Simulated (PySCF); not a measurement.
# cyclopropenone (C3H2O): NMR shifts, electronic excitations and K edges in gas and solvents

Aim: compute the NMR shifts, electronic excitations and K edges of cyclopropenone (C3H2O) (`O=c1cc1`), and see what a dielectric continuum does where one was used.

Programs: PySCF 2.14.0, with density-fitted response routines of our own. Each step states its level of theory. These are calculated values for one molecule, in the gas phase or a continuum, unless marked as measured. Atoms are numbered from 0 throughout.

**What was measured.**

From NIST CCCBDB Release 22 (SRD 101), experimental dipoles, for the gas: dipole moment 4.39 D.

Loos, Lipparini, Boggio-Pasqua, Scemama, Jacquemin (2019), arXiv:1912.04173, literature columns reports, for the gas: excitation to 1B 1(n->pi*) 4.13 eV; excitation to 1B 2(n->3s) 6.22 eV; excitation to 1B 2(n->3p) 6.88 eV.

How close the calculation comes is told below.

### 1 The starting structure

6 atoms, charge 0, multiplicity 1; geometry from: GFN2-xTB.

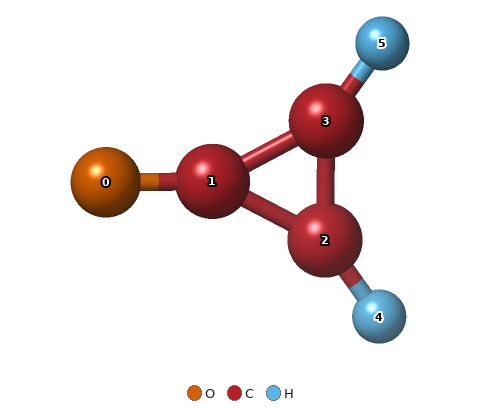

The starting geometry (oxygen orange, carbon red, hydrogen blue), atoms numbered.

### 2 Geometry optimisation at PBE0-D3(BJ)/def2-SVP

Job settings and geometry (Å):

```
{"job": {"xc": "PBE0", "basis": "def2-SVP", "d3": "d3bj", "grid": 1, "kind": "geom"}, "charge": 0, "multiplicity": 1}
O      2.018723    -0.273985     0.064438
C      0.840768    -0.113796     0.024307
C     -0.499742    -0.612313    -0.031861
C     -0.319116     0.724268    -0.003269
H     -1.226229    -1.393559    -0.069659
H     -0.811283     1.671376    -0.005530
```

The log of the run:

```text
step   0  E = -190.28990886  max force = 0.019104
step   1  E = -190.29091740  max force = 0.003525
step   2  E = -190.29093274  max force = 0.000157
step   3  E = -190.29093287  max force = 0.000043
optimisation converged
```

Wall time 21 s (1 thread, shared host).

Relaxation path:

| step | energy from step 0 (eV) | largest force component (eV/Å) |
| --- | --- | --- |
| 0 | 0.0000 | 0.9824 |
| 1 | -0.0274 | 0.1813 |
| 2 | -0.0279 | 0.0081 |
| 3 | -0.0279 | 0.0022 |

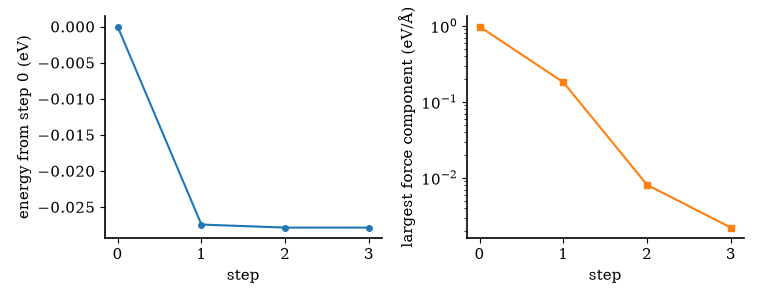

Energy and largest force along the relaxation.

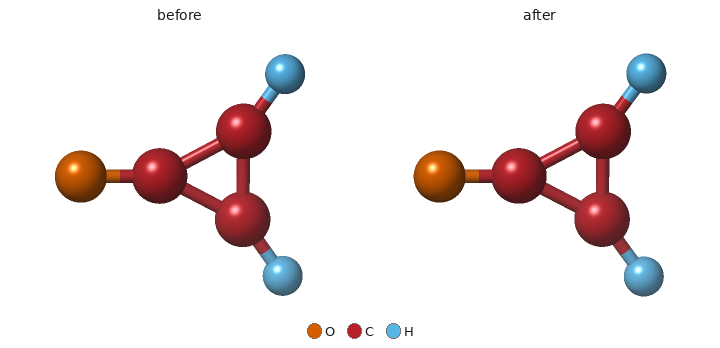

Before and after, at one scale.

Close pairs (by a distance rule), those that changed most:

| bond | before (Å) | after (Å) | change (Å) |
| --- | --- | --- | --- |
| C3–H5 | 1.067 | 1.093 | +0.025 |
| C2–H4 | 1.068 | 1.093 | +0.025 |
| O0–C1 | 1.189 | 1.197 | +0.008 |
| C2–C3 | 1.349 | 1.346 | -0.004 |
| C1–C3 | 1.431 | 1.432 | +0.001 |
| C1–C2 | 1.431 | 1.432 | +0.001 |

The end geometry stands in the next job.

| at the end point | value |
| --- | --- |
| point group (found at 0.08 Å tolerance) | C2v |
| rotational constants (GHz, main isotopes) | 32.087, 7.844, 6.303 |
| dipole moment (D) | 3.96 |

### 3 NMR shieldings: PBE0/pcSseg-1 in benzene

Job settings and geometry (Å):

```
{"job": {"kind": "nmr", "xc": "PBE0", "basis": "pcSseg-1", "solvent": "benzene", "pop": true}, "charge": 0, "multiplicity": 1}
O      2.004725    -0.275207     0.048003
C      0.819133    -0.114396     0.006672
C     -0.522992    -0.611005    -0.050115
C     -0.343210     0.722166    -0.023474
H     -1.276413    -1.401392    -0.089757
H     -0.860479     1.684595    -0.027473
```

With the program's defaults for keys left out, this is: GIAO PBE0/pcSseg-1 NMR shielding, non-relativistic, IEF-PCM benzene.

The log of the run:

```text
coarse grid: 5584 points
cycle   1  E = -190.2747598638  dE =  8.367e-01  |g| = 7.263e-01  |ddm| = 2.331e+00
cycle   2  E = -189.9372675071  dE =  3.375e-01  |g| = 1.504e+00  |ddm| = 2.614e+00
cycle   3  E = -190.3767361341  dE = -4.395e-01  |g| = 9.317e-02  |ddm| = 1.882e+00
cycle   4  E = -190.3786380792  dE = -1.902e-03  |g| = 3.376e-02  |ddm| = 1.140e-01
cycle   5  E = -190.3789197887  dE = -2.817e-04  |g| = 3.174e-03  |ddm| = 2.822e-02
cycle   6  E = -190.3789212324  dE = -1.444e-06  |g| = 1.618e-03  |ddm| = 3.190e-03
final grid: 55576 points
cycle   7  E = -190.4135888116  dE =  6.398e-06  |g| = 1.137e-02  |ddm| = 1.841e-02
cycle   8  E = -190.4135219530  dE =  6.686e-05  |g| = 2.203e-02  |ddm| = 3.070e-02
cycle   9  E = -190.4136136472  dE = -9.169e-05  |g| = 8.678e-04  |ddm| = 2.098e-02
cycle  10  E = -190.4136138058  dE = -1.586e-07  |g| = 1.226e-04  |ddm| = 6.507e-04
cycle  11  E = -190.4136138086  dE = -2.829e-09  |g| = 6.163e-05  |ddm| = 1.734e-04
cycle  12  E = -190.4136138095  dE = -8.754e-10  |g| = 7.047e-06  |ddm| = 5.245e-05
converged SCF energy = -190.4136138095

GIAO shielding tensors (ppm)
atom      isotropic    diamagn.    paramagn.     s11        s22        s33       span
  0 O       26.074     398.519    -372.446   -216.317   -158.678    453.216    669.533
  1 C       33.171     245.269    -212.097    -86.636     53.607    132.542    219.178
  2 C       15.737     254.986    -239.249    -91.874    -54.061    193.147    285.021
  3 C       15.686     254.952    -239.266    -91.944    -54.171    193.173    285.118
  4 H       22.041      29.906      -7.865     19.538     22.455     24.131      4.593
  5 H       22.040      29.904      -7.864     19.532     22.455     24.133      4.601
```

Run time: 16 s. Hardware: 1 thread, shared host.

The references, computed at this level on geometries of the same kind, shield at (ppm): ¹H TMS 31.25, ¹³C TMS 184.9, ¹⁷O H2O 338.8. Their shielding less the atom's gives the shift. The references are single molecules in the same continuum, so shifts against H2O, NH3, PH3, H3PO4 or CFCl3 are not on the usual liquid scales and can be off by tens of ppm. Atoms listed in one row are averaged.

| atoms | σ (ppm) | δ (ppm) |
| --- | --- | --- |
| C2, C3 | 15.7 | 169.2 |
| C1 | 33.2 | 151.7 |
| H4, H5 | 22.04 | 9.21 |
| O0 | 26.1 | 312.7 |

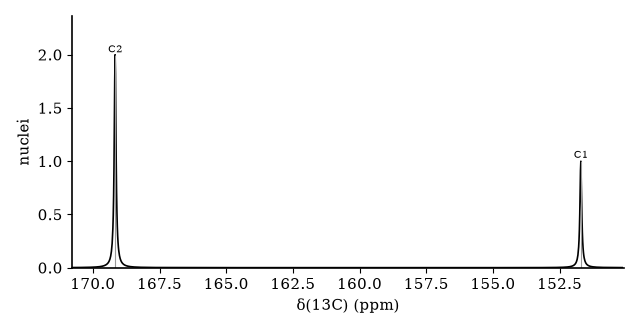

¹³C lines at the computed shifts, without couplings. Lines are broadened to a width of 0.08 ppm (Lorentzian).

Charges from the same density, by scheme (e):

| atoms | Mulliken | IAO | Hirshfeld | ESP fit |
| --- | --- | --- | --- | --- |
| O0 | -0.40 | -0.47 | -0.31 | -0.52 |
| C1 | 0.33 | 0.38 | 0.12 | 0.43 |
| C2, C3 | -0.09 | -0.14 | 0.00 | -0.15 |

Hirshfeld charges:

| atom | value (e) |
| --- | --- |
| O0 | -0.31 |
| C1 | 0.12 |
| C2 | 0.00 |
| C3 | 0.00 |
| H4 | 0.10 |
| H5 | 0.10 |

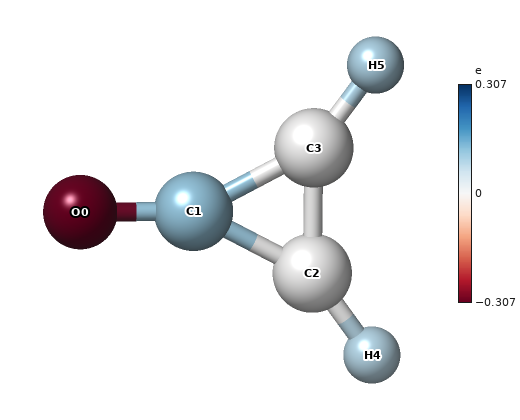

Hirshfeld charges, as colours on the atoms.

Mayer bond orders: O0–C1 1.99, C1–C2 1.00, C2–C3 1.41, C3–C1 1.00.

Ring of atoms C1, C2, C3: NICS(0) -17.5, NICS(1) -9.8, NICS(1)zz -14.3 ppm (means of both faces).

In rings of three or four atoms NICS is ruled by the nearby σ bonds, so it says little on aromaticity.

### 4 Nuclear shieldings: PBE0/pcSseg-1 in methanol

Job settings and geometry (Å):

```
{"job": {"kind": "nmr", "xc": "PBE0", "basis": "pcSseg-1", "solvent": "methanol", "pop": false}, "charge": 0, "multiplicity": 1}
O      2.004725    -0.275207     0.048003
C      0.819133    -0.114396     0.006672
C     -0.522992    -0.611005    -0.050115
C     -0.343210     0.722166    -0.023474
H     -1.276413    -1.401392    -0.089757
H     -0.860479     1.684595    -0.027473
```

With the program's defaults for keys left out, this is: GIAO PBE0/pcSseg-1 NMR shielding, non-relativistic, IEF-PCM methanol.

The log of the run:

```text
coarse grid: 5584 points
cycle   1  E = -190.2896733563  dE =  8.219e-01  |g| = 7.102e-01  |ddm| = 2.331e+00
cycle   2  E = -190.0311199508  dE =  2.586e-01  |g| = 1.366e+00  |ddm| = 2.329e+00
cycle   3  E = -190.3831449149  dE = -3.520e-01  |g| = 8.704e-02  |ddm| = 1.649e+00
cycle   4  E = -190.3848328921  dE = -1.688e-03  |g| = 2.790e-02  |ddm| = 9.797e-02
cycle   5  E = -190.3850229867  dE = -1.901e-04  |g| = 4.044e-03  |ddm| = 2.345e-02
cycle   6  E = -190.3850258890  dE = -2.902e-06  |g| = 1.993e-03  |ddm| = 4.238e-03
final grid: 55576 points
cycle   7  E = -190.4196819963  dE =  4.624e-06  |g| = 1.097e-02  |ddm| = 1.846e-02
cycle   8  E = -190.4196284419  dE =  5.355e-05  |g| = 2.024e-02  |ddm| = 2.835e-02
cycle   9  E = -190.4197050939  dE = -7.665e-05  |g| = 8.672e-04  |ddm| = 1.884e-02
cycle  10  E = -190.4197052534  dE = -1.595e-07  |g| = 1.098e-04  |ddm| = 6.266e-04
cycle  11  E = -190.4197052557  dE = -2.262e-09  |g| = 5.444e-05  |ddm| = 1.396e-04
cycle  12  E = -190.4197052564  dE = -6.859e-10  |g| = 5.609e-06  |ddm| = 4.436e-05
converged SCF energy = -190.4197052564

GIAO shielding tensors (ppm)
atom      isotropic    diamagn.    paramagn.     s11        s22        s33       span
  0 O       45.621     399.636    -354.015   -185.656   -132.364    454.883    640.539
  1 C       29.973     245.622    -215.649    -86.451     41.861    134.510    220.961
  2 C       16.515     254.662    -238.147    -96.168    -47.158    192.871    289.038
  3 C       16.461     254.627    -238.167    -96.245    -47.271    192.898    289.143
  4 H       21.990      29.519      -7.528     19.897     22.425     23.649      3.752
  5 H       21.989      29.516      -7.527     19.891     22.425     23.650      3.759
```

It took 11 s on 1 thread, shared host.

Key values: δ C2 169.0, C1 155.5, O0 297.4, H4 9.25 ppm (means over like atoms).

### 5 Excited states and response: B3LYP/def2-SVPD

Job settings and geometry (Å):

```
{"job": {"kind": "uv", "xc": "B3LYP", "basis": "def2-SVPD", "dynamic": true, "nstates": 6, "ntriplets": 0}, "charge": 0, "multiplicity": 1}
O      2.004725    -0.275207     0.048003
C      0.819133    -0.114396     0.006672
C     -0.522992    -0.611005    -0.050115
C     -0.343210     0.722166    -0.023474
H     -1.276413    -1.401392    -0.089757
H     -0.860479     1.684595    -0.027473
```

With the program's defaults for keys left out, this is: TDDFT B3LYP/def2-SVPD, vertical, gas phase, core orbitals frozen in the response.

The log of the run:

```text
coarse grid: 5584 points
cycle   1  E = -190.3508303675  dE =  8.089e-01  |g| = 7.609e-01  |ddm| = 3.749e+00
cycle   2  E = -189.7271396080  dE =  6.237e-01  |g| = 1.885e+00  |ddm| = 2.615e+00
cycle   3  E = -190.4712092998  dE = -7.441e-01  |g| = 1.047e-01  |ddm| = 2.070e+00
cycle   4  E = -190.4733964997  dE = -2.187e-03  |g| = 5.444e-02  |ddm| = 2.057e-01
cycle   5  E = -190.4741727932  dE = -7.763e-04  |g| = 5.017e-03  |ddm| = 7.603e-02
cycle   6  E = -190.4741759374  dE = -3.144e-06  |g| = 2.883e-03  |ddm| = 1.076e-02
final grid: 55576 points
cycle   7  E = -190.5160661814  dE = -4.575e-06  |g| = 7.089e-03  |ddm| = 4.737e-02
cycle   8  E = -190.5160313187  dE =  3.486e-05  |g| = 1.464e-02  |ddm| = 2.051e-02
cycle   9  E = -190.5160771908  dE = -4.587e-05  |g| = 1.529e-03  |ddm| = 1.329e-02
cycle  10  E = -190.5160776594  dE = -4.686e-07  |g| = 1.028e-04  |ddm| = 1.665e-03
cycle  11  E = -190.5160776620  dE = -2.596e-09  |g| = 4.540e-05  |ddm| = 1.885e-04
cycle  12  E = -190.5160776626  dE = -5.257e-10  |g| = 6.544e-06  |ddm| = 6.181e-05
converged SCF energy = -190.5160776626

Static polarisability (au): isotropic 35.178, principal 23.183 36.858 45.494

Singlet excitations
state   eV       nm        f      main configurations
  1   4.0516    306.0   0.00021   H->L 0.99
  2   5.5591    223.0   0.00000   H->L+2 0.99
  3   6.3117    196.4   0.00282   H-1->L 0.61, H->L+1 0.37
  4   6.5603    189.0   0.05625   H->L+1 0.58, H-1->L 0.31, H->L+4 0.09
  5   6.9604    178.1   0.02359   H->L+4 0.91
  6   7.0813    175.1   0.00860   H->L+3 0.98
```

Run time: 21 s. Hardware: 1 thread, shared host.

Frontier orbitals and where they lie:

| orbital | eV | atoms |
| --- | --- | --- |
| HOMO−3 | -11.88 | C1 34 %, O0 30 %, C2 14 % |
| HOMO−2 | -10.93 | C3 29 %, C2 29 %, O0 25 % |
| HOMO−1 | -8.59 | O0 44 %, C2 19 %, C3 19 % |
| HOMO | -6.89 | O0 55 %, C1 15 %, C3 13 % |
| LUMO | -1.54 | C3 40 %, C2 40 %, C1 8 % |
| LUMO+1 | 0.45 | C2 28 %, C3 28 %, H5 20 % |
| LUMO+2 | 0.51 | C1 37 %, O0 30 %, C2 13 % |

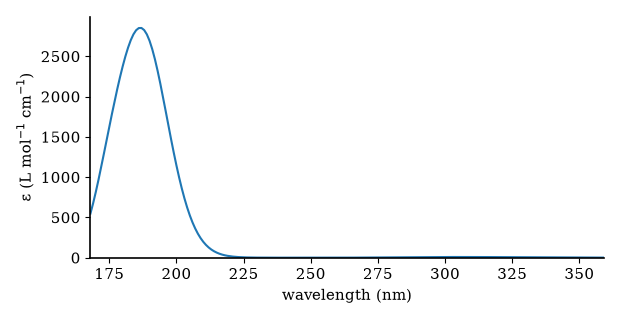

Absorption spectrum: each of the 6 states is a Gaussian band of 0.4 eV half-width at 1/e. Beyond the last state computed it falls off for lack of states.

Ground-state properties from the same run:

| property | computed | measured |
| --- | --- | --- |
| dipole moment (D) | 4.33 | 4.39 |
| polarisability (Å³) | 5.21 | – |
| HOMO–LUMO gap (eV) | 5.34 | – |
| −ε(HOMO) (eV) | 6.89 | – |
| C6 with itself (au) | 517 | – |

Measured: gas; NIST CCCBDB Release 22 (SRD 101), experimental dipoles.

Measured excitation energies, for comparison:

| state | eV | kind |
| --- | --- | --- |
| 1B_1(n->pi*) | 4.13 | band maximum or as reported |
| 1B_2(n->3s) | 6.22 | band maximum or as reported |
| 1B_2(n->3p) | 6.88 | band maximum or as reported |

Sources: gas; Loos, Lipparini, Boggio-Pasqua, Scemama, Jacquemin (2019), arXiv:1912.04173, literature columns.

(Part 1 of 2 ends here.)
